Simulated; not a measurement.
# KCl: thermopower of holes and electrons

Sylvite (KCl) (space group Fm3̄m, No. 225), with a = 6.293 Å. The bands were computed in Quantum ESPRESSO with PBE on 16 × 16 × 16 k-points. The Boltzmann equation is solved for rigid bands with a constant relaxation time τ.

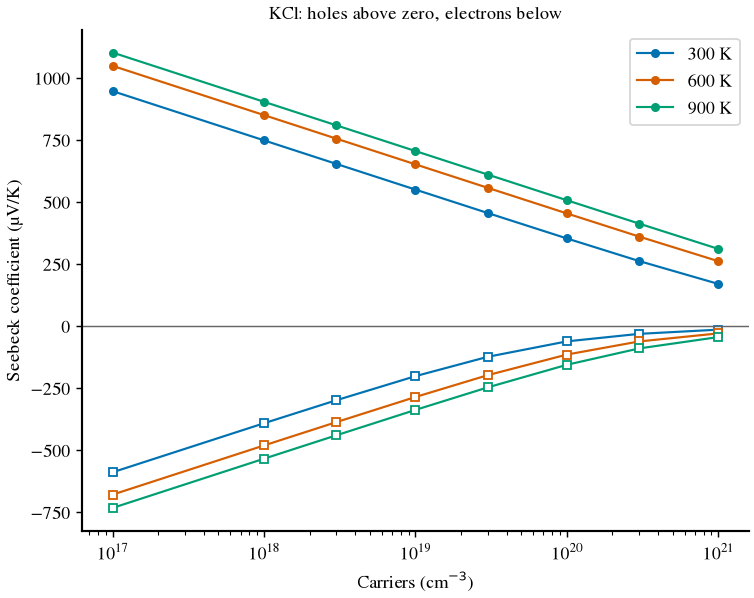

At 300 K and 10²⁰ carriers per cm³, S is 353 µV/K for holes and −62 µV/K for electrons. The density-of-states masses at 300 K, all valleys counted, are 7.3 m_e for holes and 0.46 m_e for electrons; the heavier side has the larger |S|. From 10²⁰ to 10²¹ cm⁻³ |S| of electrons falls by only 47 µV/K; at the heavier doping the Fermi level lies 0.70 eV inside the band. Heating from 300 to 900 K raises |S| at every doping shown. A crystal with so wide a gap can hardly be doped like this; the curves show what its bands alone would give.

Wall times in the study that this comes from, which may hold more runs than are used here (Quantum ESPRESSO's pw.x, PBE, KCl, 2 atoms, cutoff 74 Ry), all on 4 MPI ranks of AMD EPYC 7R32 (Zen 2), shared host:

| run | k-mesh | dense mesh | wall time |
| --- | --- | --- | --- |
| SCF | 6×6×6 | – | 5.1 s |
| states at fixed density | 16×16×16 | 16×16×16 | 34 s |
| bands at fixed density | – | – | 23 s |

Each time is that of one step. Some steps read the files of earlier runs, which need not all be listed here.

[This study's Quantum ESPRESSO runs used version 7.5.]
